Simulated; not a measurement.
# How much light PbTe reflects

PbTe in the cubic space group Fm3̄m, with a = 6.462 Å. The program computed the response with PBE, for independent particles, on a mesh of 6 × 6 × 6 k-points, with Gaussian lines of 0.17 eV full width. The curve follows from the dielectric function.

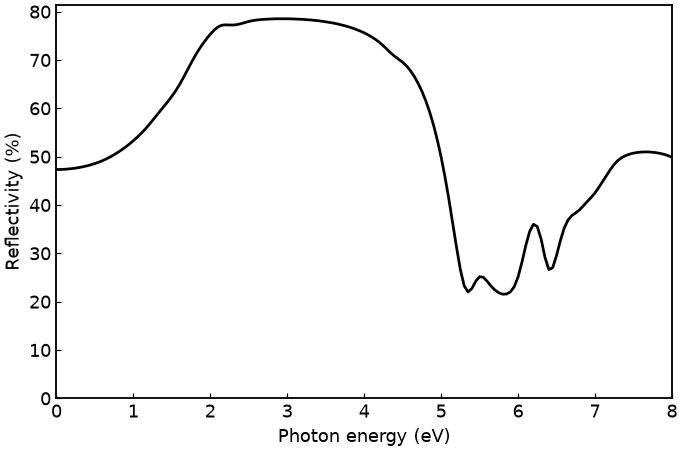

At normal incidence a surface in air reflects 47.3 % of light far below the gap, as long as the ions hold still. In the range shown reflectivity peaks at 2.9 eV with 79 %.

Weak waves in the curves can still stem from the k-mesh. Local fields are left out. Two errors of the gap work against each other: PBE as a rule makes it too small, and leaving out spin–orbit coupling, which is sizeable for Pb and Te, as a rule makes it too large.

Cost of the run (SCF and optical response, PBE, TePb, 2 atoms, k-mesh 7×7×7, cutoff 420 eV, dense mesh 6×6×6): 11 s of wall time on 4 threads of Arm Neoverse V1, shared host.
